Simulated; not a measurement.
# The self-interstitial Na_i (8-fold void) in NaI (Fm-3m) at charge −1, part 2 of 2

How does the lattice of NaI (Fm-3m) respond to Na_i (8-fold void) at charge −1, and which states lie at the filling edge? The model is a cell of 54 host atoms with 1 Na put in.

Plane-wave PAW DFT, PBEsol; relaxation and single points of a defect supercell at fixed charge in a uniform background.

So far: Set-up; Relaxing the atoms, PBEsol.

## Step 3: Single point on the relaxed structure

Level of this step: plane-wave PAW DFT, PBEsol; single point of a charged defect supercell on the structure relaxed with PBEsol; PAW set soft_1.

The relaxed structure is kept and the sampling changed to a 2×2×2 shifted mesh. This run also reports how far each state near the gap is spread.

The sampling is now a 2×2×2 shifted mesh.

Input file qm1.point/input.yaml:

```yaml
crystal:
  checkpoint: "../qm1.relax.run"
  host: checkpoint
total_charge: -1
basis:
  ecutwfc: 420
  xc_grid: 2
hamiltonian:
  xc: pbesol
  pseudopotentials: { kind: paw, paw: { folder: soft_1 }, xc_functional: pbe }
kpoints:
  mp_grid: { grid: [2, 2, 2], shift: [0.5, 0.5, 0.5] }
scf:
  occupations: { method: fermi_dirac, width: 0.01 }
  max_iter: 100
output:
  forces: true
  eigenvalues: true
  charged_corrections:
    epsilon: 3.48
    static_epsilon: 7.34
    defect_position: [0.75, 0.083333, 0.75]
  eigenstates: { localisation: true }
  populations: true
  band_densities: [{ bands: [v1, v1] }, { bands: [c1, c1] }]
  write_density: true
  write_potential: true
  volumetric_format: npy
  elf: true
checkpoint:
  read: "../qm1.relax.run"
  write: "../qm1.point.run"
  compress: false
  write_wavefunctions: false
  write_every: 100000
```

Command:

```sh
$ dft run input.yaml --threads 4 --pin off --max-ram 15073MiB --backend cpu --events-out ev --progress --plain --runs-dir out
```

Numbers of over 12 decimals in the logs are rounded to 6 here.

Log:

```text
[...]
crystal.checkpoint: the structure is that of <dir>, a `relax` run, at its step 4: its result, under pbesol at a charge of -1 e; 55 atoms read, 0 with a starting moment; crystal.structure_sha256 for this input is
[...]
Crystal: 55 atoms, lattice volume = 1771.634 Å³
Basis set: ecut = 420 eV, 34621 PW (Γ), exchange–correlation on 192×192×192 points (8 copies of the dense FFT grid, shifted against one another)
Bands: 428, of which v1, the nominal top of the filled ones, is band 356 counted from 1 (355 counted from 0)
Symmetry: 1 space group operations
[...]
k-points: 4 of 8 (time reversal used)
[...]
Stability of the state it starts from, as read at its close in the unpolarized treatment: not read negative (Ritz values of 1 − χ₀K, real part plus size of imaginary part, from 1.0 to 1.2, by its mixing steps under no symmetry)
[...]
iter 1 solved again at ethr=6.25e-6 eV; its pass at ethr=3.10e-3 eV (dr2=4.45e-2 eV) is discarded
[...]
SCF iter   7: F=-242057.282683 eV  HF=-242057.282683 eV  |F-HF|=1.98e-8  |Δ(HF+E_count)|=   1.38e-7  Δρ=1.05e-6  dr2=3.50e-8  ethr=1.40e-11  ⟨swp⟩=23.0  Hψ=15173  notcnv=0
SCF 1 converged in 7 iterations: F = -242057.282683 eV  dr2 = 3.50e-8
[...]
SCF converged after 7 iterations
Free energy (F): -242057.282683 eV
[...]
Internal energy: -242057.282669 eV  (E = F + TS)
E sigma→0 (E₀):  -242057.282676 eV
Entropy (-TS):   -0.000014 eV (-0.000 meV/atom)
Fermi energy:    7.750119 eV
[...]
--- Forces (eV/Å), atoms counted from 1 ---
  atom   1  Na     0.00174565    -0.02633143     0.00083714
  atom   2  I      0.00000342    -0.00253759    -0.00048268
  [... 2 atoms left out ...]
  atom   5  Na     0.02645735    -0.02089053    -0.02000860
  [... 18 atoms left out ...]
  atom  24  I      0.05439071    -0.05276761    -0.05215902
  [... 4 atoms left out ...]
  atom  29  Na    -0.00646636     0.02177970    -0.00475620
  [... 7 atoms left out ...]
  atom  37  Na    -0.02026516    -0.01775107     0.02653019
  [... 2 atoms left out ...]
  atom  40  I     -0.04990962    -0.05100002     0.05259285
  atom  41  Na     0.01536025     0.01610033     0.01747839
  atom  42  I      0.05251907     0.05158078     0.05022226
  [... 4 atoms left out ...]
  atom  47  Na    -0.02072705     0.02536400    -0.01807563
  [... 6 atoms left out ...]
  atom  54  I     -0.05009884     0.05338895    -0.05198007
  atom  55  Na    -0.00350452    -0.00328151    -0.00358288
  max |Σ_I F_I| component: 4.80e-6 eV/Å
--- Charged-cell corrections in eV (Makov–Payne, q = -1.000 e, ε = 3.480 of the electrons, 7.340 with the ions) ---
[...]
E_corr1          = +0.493845  (monopole, q²α_M/2εL)
  F Makov-Payne    = n/a  (the rows are of the electrons' constant alone; dft place-levels tells what screens the charge)
[...]
--- Band table (eV) ---
[...]
[... further k-points left out ...]
--- Löwdin populations: 55 sites ---
  site symbol       q [e]
     0     Na      8.4327
     1      I     17.5782
  [... 2 atoms left out ...]
     4     Na      8.4610
  [... 18 atoms left out ...]
    23      I     17.5677
  [... 4 atoms left out ...]
    28     Na      8.4324
  [... 7 atoms left out ...]
    36     Na      8.4596
  [... 2 atoms left out ...]
    39      I     17.5679
    40     Na      8.4680
    41      I     17.5673
  [... 4 atoms left out ...]
    46     Na      8.4602
  [... 6 atoms left out ...]
    53      I     17.5679
    54     Na      8.5480
  spilling = 0.001753 (of n_electrons = 712.000000)
--- Band densities, each state counted as filled ---
  window                                       electrons  max residual (eV)  cut levels
  bands: [v1, v1]                               2.000000             3.1e-9           0
  bands: [c1, c1]                               2.000000             1.2e-4           0
```

Wall time 4 min (4 threads of Arm Neoverse V2, shared host); peak memory 11 GiB; 15 min of CPU time.

In the SCF lines HF is the Harris–Foulkes energy and dr2 the Hartree energy of the density residual, in eV; the loop may stop once dr2 is under the threshold and the program's other checks hold. Hψ counts applications of the Hamiltonian.

Under PBEsol at a 2×2×2 shifted mesh the largest force component on this structure is 0.05 eV/Å.

States next to the filling edge at the first k-point, on the run's own zero (eigenstates.tsv). The participation number counts the atoms that a state is spread over, of 55; bands count from 0.

```
spin  band  energy (eV)  occupation  participation  largest share on  share
both   350        3.110        2.00           23.6               I12   0.06
both   351        3.167        2.00           28.4               I44   0.06
both   352        3.167        2.00           28.4               I12   0.06
both   353        3.298        2.00           30.7                I6   0.05
both   354        3.298        2.00           30.7               I48   0.05
both   355        7.107        2.00           51.4              Na41   0.03
both   356        8.036        0.00           27.5              Na41   0.11
both   357        8.086        0.00           29.2              Na41   0.10
both   358        8.105        0.00           21.4               Na5   0.14
both   359        8.107        0.00           20.3              Na37   0.16
both   360        8.258        0.00           48.8              Na23   0.03
```

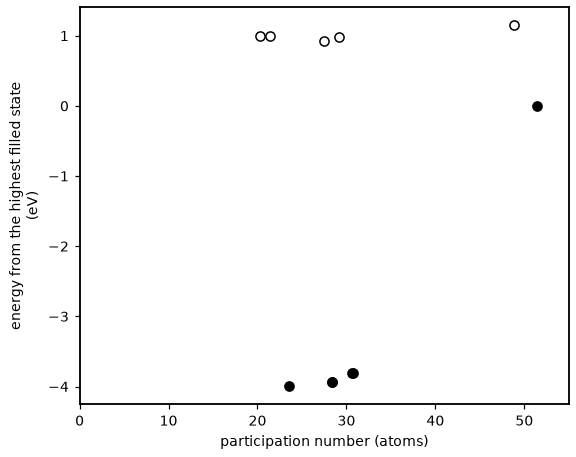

States next to the filling edge at the first k-point: energy against spread. Filled marks are occupied, open marks empty.

Under PBEsol at the first k-point of a 2×2×2 shifted mesh, the highest filled state is spread over 51 of 55 atoms, and the lowest empty one, 0.93 eV above it, is spread over 27 of 55 atoms.

Löwdin populations of the atoms near the centre, and their excess over far atoms of the same element, which can also hold differences between inequivalent host sites (the log counts sites from 0):

```csv
atom,distance from the centre (Å),electrons,excess
Na55,0.01,8.548,0.124
I24,2.90,17.568,-0.008
I42,2.91,17.567,-0.009
I54,2.91,17.568,-0.008
I40,2.92,17.568,-0.008
Na37,3.18,8.460,0.036
Na47,3.19,8.460,0.036
Na41,3.19,8.468,0.044
```

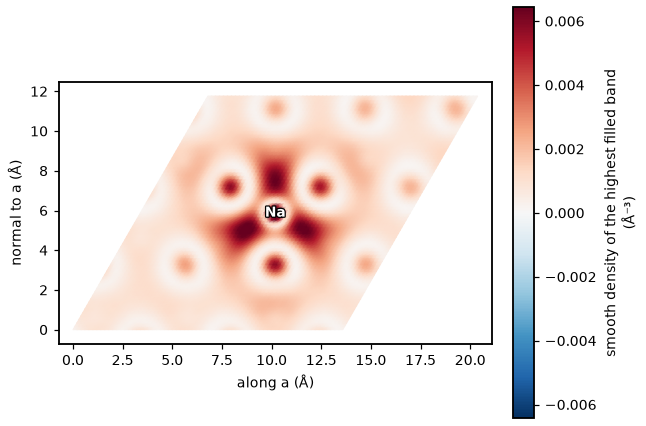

Smooth density of the highest filled band in the ac plane at fractional y = 0.083, through the centre, with atoms of Na within 0.45 Å of it.

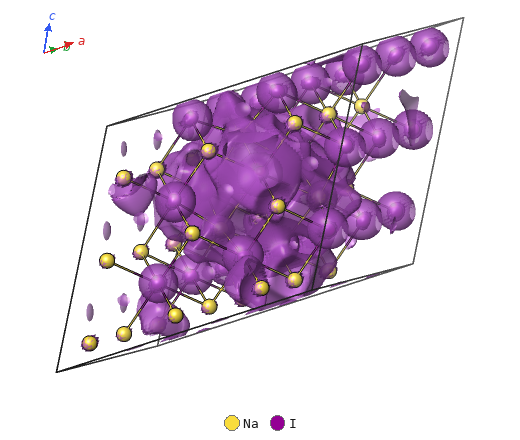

Surfaces of smooth density of the highest filled band = ±0.0014 Å⁻³, which hold about 50 % of the integral of its size. The two colours are the two signs. Bonds to atoms that aren't drawn are left out.

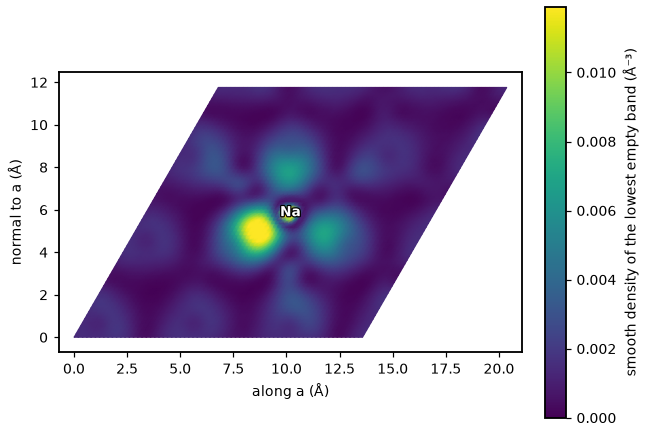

Smooth density of the lowest empty band in the ac plane at fractional y = 0.083, through the centre, with atoms of Na within 0.45 Å of it.

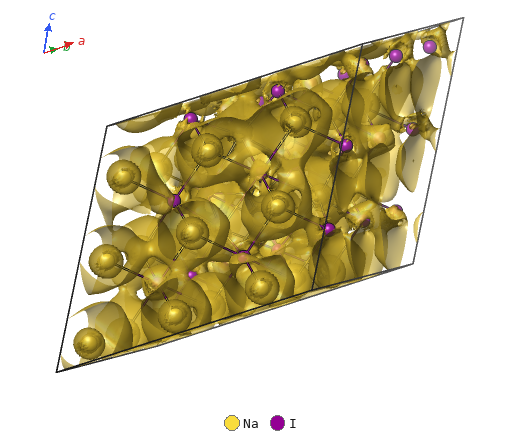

Surface of smooth density of the lowest empty band = 0.001 Å⁻³, which holds about 70 % of the integral of its size. Bonds to atoms that aren't drawn are left out.

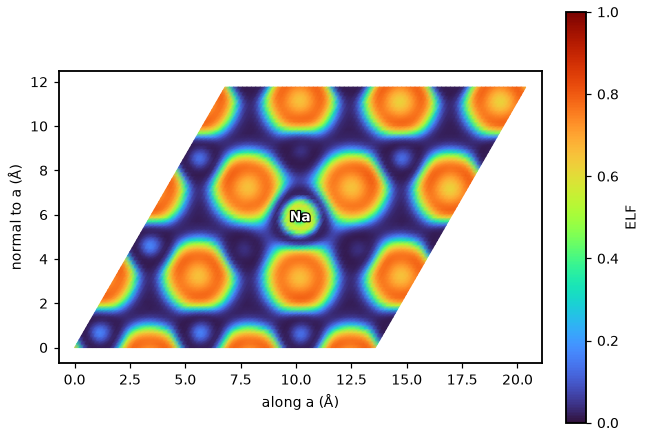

ELF in the ac plane at fractional y = 0.083, through the centre, with atoms of Na within 0.45 Å of it. It is the smooth field of the valence electrons, not physical close to the nuclei.

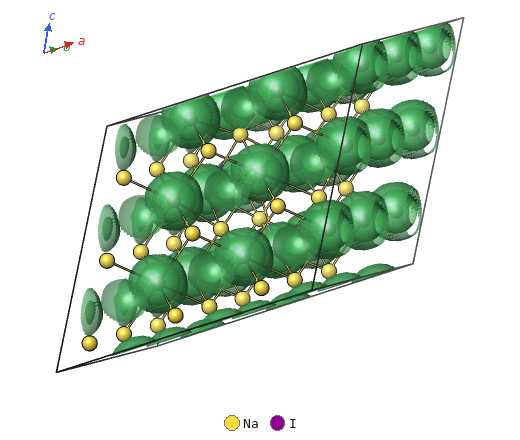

Surface of ELF = 0.72. Bonds to atoms that aren't drawn are left out.

From the caveats of place-levels on the PBEsol run of this state at a 2×2×2 shifted mesh, each cut to its opening words:

- charge −1: how wide its charge is, is not read beside other atoms or cores, and a band state would take no correction
- charge −1: a band-filling correction moves a carrier to the host's band edge, which changes its energy by -1.022 eV
- charge −1: its displacements don't fall off away from the defect: farther atoms stand 0.04 Å off the host's places

## Step 4: Outcome

| Property | Result |
| --- | --- |
| charge | −1 |
| total moment | none, the run has no spin polarisation |
| energy gained in the first finished relaxation of this state as set up | 0.90 eV, from the start as set up |
| largest displacement from the places given at the start | 0.42 Å |
| neighbours of Na55 | I 2.91, I 2.91, I 2.91, I 2.91, Na 3.18, Na 3.19, Na 3.19, Na 3.19 Å |
| highest filled state at the first k-point | spread over 51 of 55 atoms |
| lowest empty state at the first k-point | 0.93 eV above it, spread over 27 of 55 atoms |

**Reading.** At charge −1 the cell relaxes by 0.90 eV from its start (a figure that depends in part on that start) in its first finished relaxation; after the last one (PBEsol) atoms stand up to 0.42 Å from the places given at the start; at the first k-point the highest filled state is spread over 51 of 55 atoms and the lowest empty one lies 0.93 eV above it. place-levels (PBEsol) holds charge −1 at 0 μB (lowest) and 2 μB (0.23 eV over the lowest), and puts (0/−1) at 3.61 eV (with band filling) (no change of the lowest state) above the valence top, with a gap of 3.59 eV. The energy fell by 0.903 eV from the randomly displaced start; against the sites as typed, Na5 ends farthest off, by 0.42 Å, once the mean shift is taken out. Against a neutral run at the same places, place-levels reads the difference in charge as wide (3.68 Å where it is widest against the cell, wide from 1.92 Å); the carrier so read can be that of either run. Under PBEsol at a 2×2×2 shifted mesh, the place-levels run that reads this state adds a band-filling term of -1.02 eV, which it does where it finds carriers beyond a band edge of the host. What this leaves open: PBEsol makes the gap too small and tends to spread out bound carriers; spin–orbit coupling, which can matter with heavy atoms, is left out.

[Logs are printed without paths, hosts, clocks, repeated set-up lines and the standing remarks that a program may print on its own settings, such as how far it seeks lower states.]

[Hosts, paths, dates, database ids (printed as entryN), source tags and the programs' standing remarks are cut or masked in the printed files.]

[A defect's name tells the site on which it was built; relaxed atoms can leave that site.]

[For some hosts the program warned that the k-mesh of the response run may be too coarse for force constants and the static dielectric constant; such warnings are not shown here.]
